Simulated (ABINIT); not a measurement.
NbP: single-point calculation

NbP (I4₁md, 4 atoms in the cell), computed with Kohn-Sham DFT of a periodic cell, PBEsol, JTH PAW PBE v2.0, no spin polarisation (ABINIT 10.8.3).

The structure derives from a Materials Project entry.

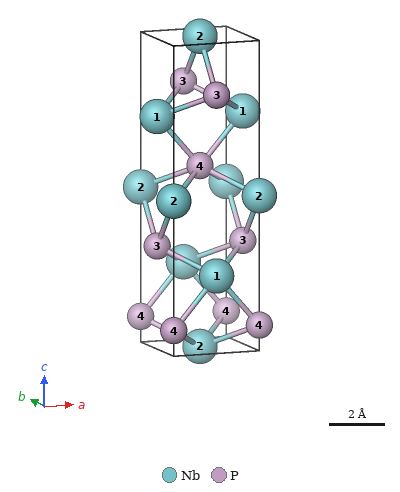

The input geometry (ball-and-stick view of the cell 2 times as large as that of the calculation, set on its symmetry axes, seen slightly off an axis; atoms are numbered from 1 in the order of the input). An atom can appear more than once, as a periodic image.

Key numbers:

- outcome: converged
- space group (tolerance 0.01 Å): I4₁md (109)
- electrons treated: 36
- free energy: −3497.4255 eV
- Fermi energy: 12.553 eV
- gap on the k-point mesh: none (metallic)
- pressure: −6.56 GPa
- largest force (length of the vector): 0.018 eV/Å
- hardware: 1 thread of Arm Neoverse V2, 24 GiB of memory available, shared host
- wall time: 4.9 min
- peak memory: 0.37 GiB

The cell is under a tension of 6.6 GPa at this level, so it is not at its equilibrium volume.

The input:
```
# Pseudopotentials
pp_dirpath "./"
pseudos "Nb.GGA_PBE-JTH.xml, P.GGA_PBE-JTH.xml"

# Structure
acell 6.209635874 6.209635874 6.209635874 Angstrom
rprim
    -0.2697297053     0.2697297053     0.9243872414
     0.2697297053    -0.2697297053     0.9243872414
     0.2697297053     0.2697297053    -0.9243872414
ntypat 2
znucl 41 15
natom 4
typat 1 1 2 2
xred
     0.2498808000     0.7498808000     0.5000000000
     0.4998808000     0.4998808000     0.0000000000
     0.8327477700     0.3327477700     0.5000000000
     0.0827477700     0.0827477700     0.0000000000

# Plane-wave basis
ecut 20.0
pawecutdg 40.0
pawxcdev 0

# k points
kptopt 1
ngkpt 11 11 11
nshiftk 1
shiftk 0.0 0.0 0.0

# Exchange and correlation
ixc -116133

# Bands and occupations
nband 22
occopt 3
tsmear 0.00183747

# SCF cycle
nstep 100
tolvrs 1.0e-9

# Output
iomode 3
prtwf 0
prtden 0
prteig 0
prtebands 0
```

Run as:
```bash
abinit run.abi > log 2>&1
```

Output:
```
.Version 10.8.3 of ABINIT
 Symmetries : space group I4_1 m d (#109); Bravais tI (body-center tetrag.)
================================================================================
 Values of the parameters that define the memory need of the present run
     intxc =       0    ionmov =       0      iscf =      17    lmnmax =      18
     lnmax =       6     mgfft =      48  mpssoang =       3    mqgrid =    3001
     natom =       4  nloc_mem =       2    nspden =       1   nspinor =       1
    nsppol =       1      nsym =       8    n1xccc =       1    ntypat =       2
    occopt =       3   xclevel =       2
       mpw =        1881          nfft =      110592          nkpt =         126
 PAW method is used; the additional fine FFT grid is defined by:
   mgfftf=        72    nfftf =    373248
================================================================================
================================================================================

--------------------------------------------------------------------------------
------------- Echo of variables that govern the present computation ------------
--------------------------------------------------------------------------------
 -outvars: echo values of preprocessed input variables --------
            acell      1.1734511143E+01  1.1734511143E+01  1.1734511143E+01 Bohr
              amu      9.29063800E+01  3.09737620E+01
             ecut      2.00000000E+01 Hartree
                       outvar_i_n : Printing only first  50 k-points.
              ixc     -116133
                       outvar_i_n : Printing only first  50 k-points.
         kptrlatt       11    0    0      0   11    0      0    0   11
          kptrlen      6.96332171E+01
            natom           4
            nband          22
            ngfft          48      48      48
          ngfftdg          72      72      72
             nkpt         126
            nstep         100
             nsym           8
           ntypat           2
                       prtocc : prtvol=0, do not print more k-points.
           occopt           3
        pawecutdg      4.00000000E+01 Hartree
         pawxcdev           0
           prtden           0
        prtebands           0
           prteig           0
            prtwf           0
            rprim     -2.6972970530E-01  2.6972970530E-01  9.2438724140E-01
                       2.6972970530E-01 -2.6972970530E-01  9.2438724140E-01
                       2.6972970530E-01  2.6972970530E-01 -9.2438724140E-01
          spgroup         109
           tolvrs      1.00000000E-09
           tsmear      1.83747000E-03 Hartree
            typat      1  1  2  2
           useylm           1
                       outvars : Printing only first  50 k-points.
           xangst      1.6749232543E+00 -4.9048053159E-17  2.8686856460E+00
                       9.5787273572E-18 -3.8008329210E-18  5.7387397339E+00
                      -1.1750094465E-16  1.6749232543E+00  3.8200163900E+00
                       1.3155938902E-17 -1.2199495126E-17  9.4996230219E-01
            xcart      3.1651462326E+00 -9.2687387480E-17  5.4210302123E+00
                       1.8101171340E-17 -7.1825332711E-18  1.0844646405E+01
                      -2.2204460493E-16  3.1651462326E+00  7.2187847736E+00
                       2.4861121455E-17 -2.3053704663E-17  1.7951685811E+00
             xred      2.4988080000E-01  7.4988080000E-01  5.0000000000E-01
                       4.9988080000E-01  4.9988080000E-01  1.7248236363E-18
                       8.3274777000E-01  3.3274777000E-01  5.0000000000E-01
                       8.2747770000E-02  8.2747770000E-02  2.8551868676E-19
            znucl       41.00000   15.00000

================================================================================

 chkinp: Checking input parameters for consistency.

================================================================================
== DATASET  1 ==================================================================

--- !DatasetInfo
iteration_state: {dtset: 1, }
dimensions: {natom: 4, nkpt: 126, mband: 22, nsppol: 1, nspinor: 1, nspden: 1, mpw: 1881, }
cutoff_energies: {ecut:  20.0, pawecutdg:  40.0, }
electrons: {nelect:   3.60000000E+01, charge:   0.00000000E+00, occopt:   3.00000000E+00, tsmear:   1.83747000E-03, }
meta: {optdriver: 0, ionmov: 0, optcell: 0, iscf: 17, paral_kgb: 0, }
...

 Real(R)+Recip(G) space primitive vectors, cartesian coordinates (Bohr,Bohr^-1):
 R(1)= -3.1651462  3.1651462 10.8472324  G(1)=  0.0000000  0.1579706  0.0460947
 R(2)=  3.1651462 -3.1651462 10.8472324  G(2)=  0.1579706  0.0000000  0.0460947
 R(3)=  3.1651462  3.1651462-10.8472324  G(3)=  0.1579706  0.1579706  0.0000000
 Unit cell volume ucvol=  4.3467683E+02 bohr^3
 Angles (23,13,12)=  1.48703633E+02  1.48703633E+02  4.48477262E+01 degrees

 Coarse grid specifications (used for wave-functions):

 getcut: wavevector=  0.0000  0.0000  0.0000  ngfft=  48  48  48
         ecut(hartree)=     20.000   => boxcut(ratio)=   2.03490

 Fine grid specifications (used for densities):

 getcut: wavevector=  0.0000  0.0000  0.0000  ngfft=  72  72  72
         ecut(hartree)=     40.000   => boxcut(ratio)=   2.15550

--- Pseudopotential description ------------------------------------------------
- pspini: atom type   1  psp file is ./Nb.GGA_PBE-JTH.xml
 Pseudopotential format is: paw10
 basis_size (lnmax)=  6 (lmn_size= 18), orbitals=   0   0   1   1   2   2
 Spheres core radius: rc_sph= 2.22094190
 Shapefunction is BESSEL type: shapef(r,l)=aa(1,l)*jl(q(1,l)*r)+aa(2,l)*jl(q(2,l)*r)
 Radius for shape functions =  1.90969629
 Compensation charge density is not taken into account in XC energy/potential

- pspini: atom type   2  psp file is ./P.GGA_PBE-JTH.xml
 Pseudopotential format is: paw10
 basis_size (lnmax)=  4 (lmn_size=  8), orbitals=   0   0   1   1
 Spheres core radius: rc_sph= 1.60765221
 Shapefunction is SIN type: shapef(r)=[sin(pi*r/rshp)/(pi*r/rshp)]**2
 Radius for shape functions =  1.60765221
 Compensation charge density is not taken into account in XC energy/potential

   1.15947456E+03                                ecore*ucvol(ha*bohr**3)
--------------------------------------------------------------------------------

================================================================================

--- !BeginCycle
iteration_state: {dtset: 1, }
solver: {iscf: 17, nstep: 100, nline: 4, wfoptalg: 10, }
tolerances: {tolvrs: 1.00E-09, }
...

     iter   Etot(hartree)      deltaE(h)  residm     nres2
 ETOT  1  -128.29928381717    -1.283E+02 6.615E-01 7.298E+01
 ETOT  2  -128.52964673923    -2.304E-01 3.231E-02 1.092E+01
 ETOT  3  -128.52799148024     1.655E-03 8.987E-03 1.504E+00
 ETOT  4  -128.52801807669    -2.660E-05 5.290E-03 9.262E-03
 ETOT  5  -128.52801648979     1.587E-06 2.121E-03 2.680E-03
 ETOT  6  -128.52801620011     2.897E-07 2.229E-03 1.201E-04
 ETOT  7  -128.52801609377     1.063E-07 3.624E-03 1.652E-06
 ETOT  8  -128.52801609610    -2.324E-09 2.902E-03 2.448E-07
 ETOT  9  -128.52801609589     2.075E-10 1.095E-03 6.820E-09
 ETOT 10  -128.52801609589     3.098E-12 4.304E-04 5.816E-10

 At SCF step   10       nres2   =  5.82E-10 < tolvrs=  1.00E-09 =>converged.

 Cartesian components of stress tensor (hartree/bohr^3)
  sigma(1 1)=  2.20331516E-04  sigma(3 2)=  0.00000000E+00
  sigma(2 2)=  2.20331516E-04  sigma(3 1)=  0.00000000E+00
  sigma(3 3)=  2.28575400E-04  sigma(2 1)=  0.00000000E+00

--- !ResultsGS
iteration_state: {dtset: 1, }
comment   : Summary of ground state results
lattice_vectors:
- [ -3.1651462,   3.1651462,  10.8472324, ]
- [  3.1651462,  -3.1651462,  10.8472324, ]
- [  3.1651462,   3.1651462, -10.8472324, ]
lattice_lengths: [  11.73451,   11.73451,   11.73451, ]
lattice_angles: [148.704, 148.704,  44.848, ] # degrees, (23, 13, 12)
lattice_volume:   4.3467683E+02
convergence: {deltae:  3.098E-12, res2:  5.816E-10, residm:  4.304E-04, diffor: null, }
etotal    :  -1.28528016E+02
entropy   :   0.00000000E+00
fermie    :   4.61306619E-01
cartesian_stress_tensor: # hartree/bohr^3
- [  2.20331516E-04,   0.00000000E+00,   0.00000000E+00, ]
- [  0.00000000E+00,   2.20331516E-04,   0.00000000E+00, ]
- [  0.00000000E+00,   0.00000000E+00,   2.28575400E-04, ]
pressure_GPa:  -6.5632E+00
xred      :
- [  2.4988E-01,   7.4988E-01,   5.0000E-01, Nb]
- [  4.9988E-01,   4.9988E-01,   1.7248E-18, Nb]
- [  8.3275E-01,   3.3275E-01,   5.0000E-01,  P]
- [  8.2748E-02,   8.2748E-02,   2.8552E-19,  P]
cartesian_forces: # hartree/bohr
- [ -6.40299966E-20,  -9.81988796E-21,   3.41852115E-04, ]
- [  7.29876440E-20,   1.87775354E-20,   3.41852115E-04, ]
- [  1.54768747E-20,  -3.87332339E-20,  -3.41852115E-04, ]
- [ -2.44345222E-20,   2.97755864E-20,  -3.41852115E-04, ]
force_length_stats: {min:   3.41852115E-04, max:   3.41852115E-04, mean:   3.41852115E-04, }
...

 Integrated electronic density in atomic spheres:
 ------------------------------------------------
 Atom  Sphere_radius  Integrated_density
    1        2.22094         10.14283328
    2        2.22094         10.14283328
    3        1.60765          1.58961765
    4        1.60765          1.58961765

================================================================================

 ----iterations are completed or convergence reached----

 Mean square residual over all n,k,spin=   11.173E-07; max=  43.040E-05
 reduced coordinates (array xred) for    4 atoms
       0.249880800000      0.749880800000      0.500000000000
       0.499880800000      0.499880800000      0.000000000000
       0.832747770000      0.332747770000      0.500000000000
       0.082747770000      0.082747770000      0.000000000000
 rms dE/dt=  3.7082E-03; max dE/dt=  3.7178E-03; dE/dt below (all hartree)
    1      -0.003717750355     -0.003717750355      0.003717750355
    2      -0.003717750355     -0.003717750355      0.003717750355
    3       0.003698548313      0.003698548313     -0.003698548313
    4       0.003698548313      0.003698548313     -0.003698548313

 cartesian coordinates (angstrom) at end:
    1      1.67492325431433    -0.00000000000000     2.86868564604359
    2      0.00000000000000    -0.00000000000000     5.73873973387626
    3     -0.00000000000000     1.67492325431433     3.82001639002282
    4      0.00000000000000    -0.00000000000000     0.94996230219015

 cartesian forces (hartree/bohr) at end:
    1     -0.00000000000000    -0.00000000000000     0.00034185211511
    2      0.00000000000000     0.00000000000000     0.00034185211511
    3      0.00000000000000    -0.00000000000000    -0.00034185211511
    4     -0.00000000000000     0.00000000000000    -0.00034185211511
 frms,max,avg= 1.9736841E-04 3.4185212E-04   0.000E+00  0.000E+00  8.851E-07 h/b

 cartesian forces (eV/Angstrom) at end:
    1     -0.00000000000000    -0.00000000000000     0.01757874254184
    2      0.00000000000000     0.00000000000000     0.01757874254184
    3      0.00000000000000    -0.00000000000000    -0.01757874254184
    4     -0.00000000000000     0.00000000000000    -0.01757874254184
 frms,max,avg= 1.0149092E-02 1.7578743E-02   0.000E+00  0.000E+00  4.551E-05 e/A
 length scales= 11.734511143472 11.734511143472 11.734511143472 bohr
              =  6.209635874000  6.209635874000  6.209635874000 angstroms
 Fermi (or HOMO) energy (hartree) =   0.46131   Average Vxc (hartree)=  -0.44404
 Eigenvalues (hartree) for nkpt= 126  k points:
 kpt#   1, nband= 22, wtk=  0.00075, kpt=  0.0000  0.0000  0.0000 (reduced coord)
  -1.55421   -1.55284   -0.68304   -0.67568   -0.67568   -0.67033   -0.67033   -0.66890
  -0.00546    0.08336    0.23438    0.35011    0.37963    0.37963    0.38244    0.39790
   0.41185    0.41185    0.49204    0.52018    0.55846    0.57801
      occupation numbers for kpt#   1
   2.00000    2.00000    2.00000    2.00000    2.00000    2.00000    2.00000    2.00000
   2.00000    2.00000    2.00000    2.00000    2.00000    2.00000    2.00000    2.00000
   2.00000    2.00000    0.00000    0.00000    0.00000    0.00000
 prteigrs : prtvol=0 or 1, do not print more k-points.

--- !EnergyTerms
iteration_state     : {dtset: 1, }
comment             : Components of total free energy in Hartree
kinetic             :  3.13961400437005E+01
hartree             :  2.22415489711615E+01
xc                  : -1.77004653297407E+01
Ewald energy        : -1.07670133670360E+02
psp_core            :  2.66744043920853E+00
local_psp           : -9.19983065373392E+01
PAW spherical_terms :  3.25359715598354E+01
internal            : -1.28527804523534E+02
'-kT*entropy'       : -2.04464721027746E-04
total_energy        : -1.28528008988255E+02
total_energy_eV     : -3.49742529600633E+03
...

--- !EnergyTermsDC
iteration_state     : {dtset: 1, }
comment             : '"Double-counting" decomposition of free energy'
band_energy         : -8.42433313267153E+00
Ewald energy        : -1.07670133670360E+02
psp_core            :  2.66744043920853E+00
xc_dc               : -1.94810777659923E+01
PAW spherical_terms :  4.38029249864830E+00
internal            : -1.28527811631167E+02
'-kT*entropy'       : -2.04464721027746E-04
total_energy_dc     : -1.28528016095888E+02
total_energy_dc_eV  : -3.49742548941488E+03
...

--- !EnergyTermsWithPAWCore
iteration_state     : {dtset: 1, }
comment             : 'Components of total free energy, including PAW core contributions'
Total energy        : -8.31901218141524E+03
Total energy DC     : -8.31901218852288E+03
Total energy (eV)   : -2.26371853653511E+05
Total energy DC (eV): -2.26371853846920E+05
...

 Cartesian components of stress tensor (hartree/bohr^3)
  sigma(1 1)=  2.20331516E-04  sigma(3 2)=  0.00000000E+00
  sigma(2 2)=  2.20331516E-04  sigma(3 1)=  0.00000000E+00
  sigma(3 3)=  2.28575400E-04  sigma(2 1)=  0.00000000E+00

-Cartesian components of stress tensor (GPa)         [Pressure= -6.5632E+00 GPa]
- sigma(1 1)=  6.48237700E+00  sigma(3 2)=  0.00000000E+00
- sigma(2 2)=  6.48237700E+00  sigma(3 1)=  0.00000000E+00
- sigma(3 3)=  6.72492045E+00  sigma(2 1)=  0.00000000E+00

== END DATASET(S) ==============================================================
================================================================================

 -outvars: echo values of variables after computation  --------
            acell      1.1734511143E+01  1.1734511143E+01  1.1734511143E+01 Bohr
           etotal     -1.2852801610E+02
            fcart     -6.4029996588E-20 -9.8198879636E-21  3.4185211511E-04
                       7.2987644029E-20  1.8777535405E-20  3.4185211511E-04
                       1.5476874749E-20 -3.8733233875E-20 -3.4185211511E-04
                      -2.4434522191E-20  2.9775586434E-20 -3.4185211511E-04
            rprim     -2.6972970530E-01  2.6972970530E-01  9.2438724140E-01
                       2.6972970530E-01 -2.6972970530E-01  9.2438724140E-01
                       2.6972970530E-01  2.6972970530E-01 -9.2438724140E-01
           strten      2.2033151575E-04  2.2033151575E-04  2.2857540003E-04
                       0.0000000000E+00  0.0000000000E+00  0.0000000000E+00
           xangst      1.6749232543E+00 -4.9048053159E-17  2.8686856460E+00
                       9.5787273572E-18 -3.8008329210E-18  5.7387397339E+00
                      -1.1750094465E-16  1.6749232543E+00  3.8200163900E+00
                       1.3155938902E-17 -1.2199495126E-17  9.4996230219E-01
             xred      2.4988080000E-01  7.4988080000E-01  5.0000000000E-01
                       4.9988080000E-01  4.9988080000E-01  1.7248236363E-18
                       8.3274777000E-01  3.3274777000E-01  5.0000000000E-01
                       8.2747770000E-02  8.2747770000E-02  2.8551868676E-19
 Calculation completed.
```
